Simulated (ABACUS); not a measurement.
## Single-point calculation at one volume of an equation of state, with input and output: MnV (part 1 of 3)

MnV (Pm-3m, 2 atoms in the cell), computed with Kohn-Sham DFT of a periodic cell, PBE, PseudoDojo NC SR 0.4.1 PBE standard, spin-polarised (ABACUS 3.10.1).

The structure derives from an entry of the Crystallography Open Database. It belongs to a series of runs on one base structure; here: volume scaled by 0.94.

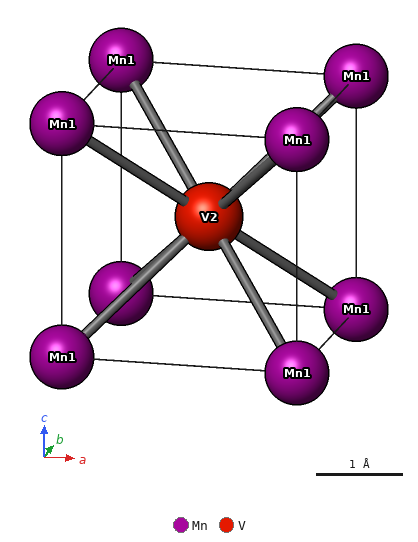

Fig. 1: The structure as given in the input (ball-and-stick view of the cell of the calculation, seen slightly off an axis; atoms are numbered from 1 in the order of the input).

Input
```
INPUT_PARAMETERS
suffix              MnV
calculation         scf
basis_type          lcao
pseudo_dir          ./
orbital_dir         ./
symmetry            1
dft_functional      pbe
ecutwfc             100
pseudo_rcut         10
nspin               2
nbands              21
ks_solver           genelpa
smearing_method     fd
smearing_sigma      0.00367493
scf_thr             1e-07
scf_nmax            100
mixing_type         broyden
mixing_beta         0.4
cal_force           1
cal_stress          1
out_mul             1
```

File STRU
```
ATOMIC_SPECIES
Mn 54.9380 Mn.upf
V 50.9415 V.upf

NUMERICAL_ORBITAL
Mn_confined-atom_7au_4s3p3d1f.orb
V_confined-atom_7au_4s3p3d1f.orb

LATTICE_CONSTANT
1.8897261246

LATTICE_VECTORS
2.8407997153 0.0000000000 0.0000000000
0.0000000000 2.8407997153 0.0000000000
0.0000000000 0.0000000000 2.8407997153

ATOMIC_POSITIONS
Direct

Mn
0.0
1
0.0000000000 0.0000000000 0.0000000000 1 1 1 mag 4

V
0.0
1
0.5000000000 0.5000000000 0.5000000000 1 1 1 mag 2
```

File KPT
```
K_POINTS
0
Gamma
9 9 9 0 0 0
```

Run as:
```bash
OMP_NUM_THREADS=1 mpirun -np 4 abacus > log
```

Log
```
ABACUS v3.10.1

               Atomic-orbital Based Ab-initio Computation at UStc

 ------------------------------------------------------------------------------------

 READING GENERAL INFORMATION
                           global_out_dir = OUT.MnV/
                           global_in_card = INPUT
                               pseudo_dir = ./
                              orbital_dir = ./
                                    DSIZE = 4
                                    GSIZE = 1

 READING UNITCELL INFORMATION
                                    ntype = 2
                  lattice constant (Bohr) = 1.88973
              lattice constant (Angstrom) = 1

 READING ATOM TYPE 1
                               atom label = Mn
                      L=0, number of zeta = 4
                      L=1, number of zeta = 3
                      L=2, number of zeta = 3
                      L=3, number of zeta = 1
             number of atom for this type = 1
               magnetization of element 1 = 4

 READING ATOM TYPE 2
                               atom label = V
                      L=0, number of zeta = 4
                      L=1, number of zeta = 3
                      L=2, number of zeta = 3
                      L=3, number of zeta = 1
             number of atom for this type = 1
               magnetization of element 2 = 2

                        TOTAL ATOM NUMBER = 2
DIRECT COORDINATES
    atom                   x                   y                   z     mag                  vx                  vy                  vz
taud_Mn1            0.0000000000        0.0000000000        0.0000000000  4.0000        0.0000000000        0.0000000000        0.0000000000
taud_V1            0.5000000000        0.5000000000        0.5000000000  2.0000        0.0000000000        0.0000000000        0.0000000000

                          Volume (Bohr^3) = 154.71
                             Volume (A^3) = 22.9256

 Lattice vectors: (Cartesian coordinate: in unit of a_0)
              +2.8408                  +0                  +0
                   +0             +2.8408                  +0
                   +0                  +0             +2.8408
 Reciprocal vectors: (Cartesian coordinate: in unit of 2 pi/a_0)
            +0.352014                  -0                  +0
                   -0           +0.352014                  -0
                   +0                  -0           +0.352014
 The esolver type has been set to : ksdft_lcao

                PAO radial cut off (Bohr) = 10

 Read in pseudopotential file is Mn.upf
                     pseudopotential type = NC
          exchange-correlation functional = PBE
                 nonlocal core correction = 1
                        valence electrons = 15
                                     lmax = 2
                           number of zeta = 4
                     number of projectors = 6
                           L of projector = 0
                           L of projector = 0
                           L of projector = 1
                           L of projector = 1
                           L of projector = 2
                           L of projector = 2
                PAO radial cut off (Bohr) = 10

 Read in pseudopotential file is V.upf
                     pseudopotential type = NC
          exchange-correlation functional = PBE
                 nonlocal core correction = 1
                        valence electrons = 13
                                     lmax = 2
                           number of zeta = 4
                     number of projectors = 6
                           L of projector = 0
                           L of projector = 0
                           L of projector = 1
                           L of projector = 1
                           L of projector = 2
                           L of projector = 2
     initial pseudo atomic orbital number = 20
 The readin total magnetization is 6

 SETUP THE ELECTRONS NUMBER
            electron number of element Mn = 15
      total electron number of element Mn = 15
             electron number of element V = 13
       total electron number of element V = 13
            AUTOSET number of electrons:  = 28
                           occupied bands = 14
                                   NLOCAL = 70
                                   NBANDS = 21
                                   NBANDS = 21
                                   NLOCAL = 70

%%%%%%%%%%%%%%%%%%%%%%%%%%%%%%%%%%%%%%%%%%%%%%%%%%%%%%%%%%%%%%%%%%%%%%%%%%%%%%%%%%%%%%%%%%%%%%%%%%%%%%%%%%
 Warning: the number of valence electrons in pseudopotential > 7 for Mn: [Ar] 3d5 4s2
 Warning: the number of valence electrons in pseudopotential > 5 for V: [Ar] 3d3 4s2
 Pseudopotentials with additional electrons can yield (more) accurate outcomes, but may be less efficient.
 If you're confident that your chosen pseudopotential is appropriate, you can safely ignore this warning.
%%%%%%%%%%%%%%%%%%%%%%%%%%%%%%%%%%%%%%%%%%%%%%%%%%%%%%%%%%%%%%%%%%%%%%%%%%%%%%%%%%%%%%%%%%%%%%%%%%%%%%%%%%

 SETUP THE PLANE WAVE BASIS
 energy cutoff for charge/potential (unit:Ry) = 400
            fft grid for charge/potential = [ 36, 36, 36 ]
                        fft grid division = [ 3, 3, 3 ]
        big fft grid for charge/potential = [ 12, 12, 12 ]
                                     nbxx = 432
                                     nrxx = 11664

 SETUP PLANE WAVES FOR CHARGE/POTENTIAL
                    number of plane waves = 20815
                         number of sticks = 917

 PARALLEL PW FOR CHARGE/POTENTIAL
     PROC   COLUMNS(POT)             PW
        1            229           5203
        2            229           5205
        3            230           5204
        4            229           5203
 --------------- sum -------------------
        4            917          20815
                            number of |g| = 240
                                  max |g| = 36.0588
                                  min |g| = 0.123914

----------- Double Check Mixing Parameters Begin ------------
mixing_type: broyden
mixing_beta: 0.4
mixing_gg0: 1
mixing_gg0_min: 0.1
mixing_beta_mag: 1.6
mixing_gg0_mag: 0
mixing_ndim: 8
----------- Double Check Mixing Parameters End ------------

 LATTICE VECTORS: (CARTESIAN COORDINATE: IN UNIT OF A0)
              +2.8408                  +0                  +0
                   +0             +2.8408                  +0
                   +0                  +0             +2.8408
                       right hand lattice = 1
                                   NORM_A = 2.8408
                                   NORM_B = 2.8408
                                   NORM_C = 2.8408
                           ALPHA (DEGREE) = 90
                           BETA  (DEGREE) = 90
                           GAMMA (DEGREE) = 90

 The lattice vectors have been changed (STRU_SIMPLE.cif)

(for optimal symmetric configuration:)
                             BRAVAIS TYPE = 1
                     BRAVAIS LATTICE NAME = 01. Cubic P (simple)
                                    ibrav = 1
                                    IBRAV = 1
                                  BRAVAIS = SIMPLE CUBIC
                       LATTICE CONSTANT A = 2.8408
Original cell was already a primitive cell.
                        ROTATION MATRICES = 48
              PURE POINT GROUP OPERATIONS = 48
                   SPACE GROUP OPERATIONS = 48
                              POINT GROUP = O_h
               POINT GROUP IN SPACE GROUP = O_h

 SETUP K-POINTS
                                    nspin = 2
                   Input type of k points = Monkhorst-Pack(Gamma)
                                   nkstot = 729
                       right hand lattice = 1
(for reciprocal lattice: )
                             BRAVAIS TYPE = 1
                     BRAVAIS LATTICE NAME = 01. Cubic P (simple)
                                    ibrav = 1
                       right hand lattice = 1
(for k-lattice: )
                             BRAVAIS TYPE = 1
                     BRAVAIS LATTICE NAME = 01. Cubic P (simple)
                                    ibrav = 1
                       right hand lattice = 1
                        ROTATION MATRICES = 48
                               nkstot_ibz = 35
K-POINTS REDUCTION ACCORDING TO SYMMETRY
     IBZ    DIRECT_X    DIRECT_Y    DIRECT_Z  WEIGHT  ibz2bz
       1  0.00000000  0.00000000  0.00000000  0.0014       0
       2  0.11111111  0.00000000  0.00000000  0.0082       1
       3  0.22222222  0.00000000  0.00000000  0.0082       2
       4  0.33333333  0.00000000  0.00000000  0.0082       3
       5  0.44444444  0.00000000  0.00000000  0.0082       4
       6  0.11111111  0.11111111  0.00000000  0.0165      10
       7  0.22222222  0.11111111  0.00000000  0.0329      11
       8  0.33333333  0.11111111  0.00000000  0.0329      12
       9  0.44444444  0.11111111  0.00000000  0.0329      13
      10  0.22222222  0.22222222  0.00000000  0.0165      20
      11  0.33333333  0.22222222  0.00000000  0.0329      21
      12  0.44444444  0.22222222  0.00000000  0.0329      22
      13  0.33333333  0.33333333  0.00000000  0.0165      30
      14  0.44444444  0.33333333  0.00000000  0.0329      31
      15  0.44444444  0.44444444  0.00000000  0.0165      40
      16  0.11111111  0.11111111  0.11111111  0.0110      91
      17  0.22222222  0.11111111  0.11111111  0.0329      92
      18  0.33333333  0.11111111  0.11111111  0.0329      93
      19  0.11111111  0.11111111  0.44444444  0.0329      94
      20  0.22222222  0.22222222  0.11111111  0.0329     101
      21  0.33333333  0.11111111  0.22222222  0.0658     102
      22  0.44444444  0.22222222  0.11111111  0.0658     103
      23  0.33333333  0.11111111  0.33333333  0.0329     111
      24  0.44444444  0.33333333  0.11111111  0.0658     112
      25  0.44444444  0.44444444  0.11111111  0.0329     121
      26  0.22222222  0.22222222  0.22222222  0.0110     182
      27  0.22222222  0.22222222  0.33333333  0.0329     183
      28  0.44444444  0.22222222  0.22222222  0.0329     184
      29  0.33333333  0.33333333  0.22222222  0.0329     192
      30  0.44444444  0.33333333  0.22222222  0.0658     193
[... 5 further k points ...]

                               nkstot now = 35
[... K-POINTS DIRECT COORDINATES: 35 rows ...]

           k-point number in this process = 35
       minimum distributed K point number = 35
[... stars of the k points ...]
                             nks(nspin=2) = 70
                          nkstot(nspin=2) = 70

[... K-POINTS CARTESIAN COORDINATES: 70 rows ...]

[... K-POINTS DIRECT COORDINATES: 70 rows ...]

 SETUP PLANE WAVES FOR WAVE FUNCTIONS
     energy cutoff for wavefunc (unit:Ry) = 100
              fft grid for wave functions = [ 36, 36, 36 ]
                    number of plane waves = 3407
                         number of sticks = 277

 PARALLEL PW FOR WAVE FUNCTIONS
     PROC   COLUMNS(POT)             PW
        1             69            851
        2             69            851
        3             69            851
        4             70            854
 --------------- sum -------------------
        4            277           3407

 SET NONLOCAL PSEUDOPOTENTIAL PROJECTORS
 SET NONLOCAL PSEUDOPOTENTIAL PROJECTORS
 max number of nonlocal projetors among all species is 6

 -------------------------------------------
 SELF-CONSISTENT
 -------------------------------------------

 SETUP SEARCHING RADIUS FOR PROGRAM TO SEARCH ADJACENT ATOMS
                  longest orb rcut (Bohr) = 7
   longest nonlocal projector rcut (Bohr) = 1.7
                     search radius (Bohr) = 17.4
              searching radius is (Bohr)) = 17.4
         searching radius unit is (Bohr)) = 1.89
                         PeriodicBoundary = 1
                        Radius(unit:lat0) = 9.21
                                   glayer = [ 5, 5, 5 ]
                             glayer_minus = [ 4, 4, 4 ]

Find the coordinate range of the input atom(unit:lat0).
                                  min_tau = [ -11.4, -11.4, -11.4 ]
                                  max_tau = [ 12.8, 12.8, 12.8 ]
                                BoxNumber = [ 9, 9, 9 ]

 SETUP EXTENDED REAL SPACE GRID FOR GRID INTEGRATION
                          real space grid = [ 36, 36, 36 ]
                 big cell numbers in grid = [ 12, 12, 12 ]
             meshcell numbers in big cell = [ 3, 3, 3 ]
                        extended fft grid = [ 16, 16, 16 ]
                dimension of extened grid = [ 45, 45, 45 ]
                            UnitCellTotal = 125
              Atom number in sub-FFT-grid = 2
    Local orbitals number in sub-FFT-grid = 70
                                ParaV.nnr = 110865

                                 init_chg = atomic

 LCAO ALGORITHM --------------- ION=   1  ELEC=   1--------------------------------
          total magnetism (Bohr mag/cell) = 2.20417
       absolute magnetism (Bohr mag/cell) = 2.24275
                        nelec for spin up = 15.1021
                      nelec for spin down = 12.8979

 Density error is 0.135569625078
----------------------------------------------------------
     Energy           Rydberg                 eV
----------------------------------------------------------
 E_KohnSham     -365.3076659239      -4970.2657796452
 E_Harris       -367.6669246989      -5002.3651420417
 E_Fermi        1.5054552260         20.4827691573
----------------------------------------------------------

 LCAO ALGORITHM --------------- ION=   1  ELEC=   2--------------------------------
          total magnetism (Bohr mag/cell) = -0.0183777
       absolute magnetism (Bohr mag/cell) = 1.78521
                        nelec for spin up = 13.9908
                      nelec for spin down = 14.0092

 Density error is 0.117527596399
----------------------------------------------------------
     Energy           Rydberg                 eV
----------------------------------------------------------
 E_KohnSham     -364.9023087818      -4964.7506127873
 E_Harris       -372.0430813587      -5061.9058079559
 E_Fermi        1.4847680652         20.2013058957
----------------------------------------------------------

 LCAO ALGORITHM --------------- ION=   1  ELEC=   3--------------------------------
          total magnetism (Bohr mag/cell) = -0.00357276
       absolute magnetism (Bohr mag/cell) = 0.614933
                        nelec for spin up = 13.9982
                      nelec for spin down = 14.0018

 Density error is 0.21427387227
----------------------------------------------------------
     Energy           Rydberg                 eV
----------------------------------------------------------
 E_KohnSham     -365.1634400005      -4968.3034852874
 E_Harris       -350.8223329374      -4773.1827136014
 E_Fermi        1.4168114190         19.2767082895
----------------------------------------------------------

 LCAO ALGORITHM --------------- ION=   1  ELEC=   4--------------------------------
          total magnetism (Bohr mag/cell) = 0.0296304
       absolute magnetism (Bohr mag/cell) = 0.852594
                        nelec for spin up = 14.0148
                      nelec for spin down = 13.9852

 Density error is 0.0433935961708
----------------------------------------------------------
     Energy           Rydberg                 eV
----------------------------------------------------------
 E_KohnSham     -365.4800377843      -4972.6110191218
 E_Harris       -365.6964180570      -4975.5550237656
 E_Fermi        1.4722843203         20.0314558317
----------------------------------------------------------

 LCAO ALGORITHM --------------- ION=   1  ELEC=   5--------------------------------
          total magnetism (Bohr mag/cell) = 0.0498953
       absolute magnetism (Bohr mag/cell) = 0.812644
                        nelec for spin up = 14.0249
                      nelec for spin down = 13.9751

 Density error is 0.0199387893352
----------------------------------------------------------
     Energy           Rydberg                 eV
----------------------------------------------------------
 E_KohnSham     -365.4835619607      -4972.6589680021
 E_Harris       -366.3106435944      -4983.9119909306
 E_Fermi        1.4677572403         19.9698617486
----------------------------------------------------------

 LCAO ALGORITHM --------------- ION=   1  ELEC=   6--------------------------------
          total magnetism (Bohr mag/cell) = 0.040928
       absolute magnetism (Bohr mag/cell) = 0.484192
                        nelec for spin up = 14.0205
                      nelec for spin down = 13.9795

 Density error is 0.0101174156916
----------------------------------------------------------
     Energy           Rydberg                 eV
----------------------------------------------------------
 E_KohnSham     -365.4833205753      -4972.6556837853
 E_Harris       -364.8643122434      -4964.2336433609
 E_Fermi        1.4544232370         19.7884433262
----------------------------------------------------------
```

The PBE equation of state behind this (2 atoms in its input) needed 35 s on 4 MPI ranks of AMD EPYC 7B13 (Zen 3). The host was shared, so the time is rough.
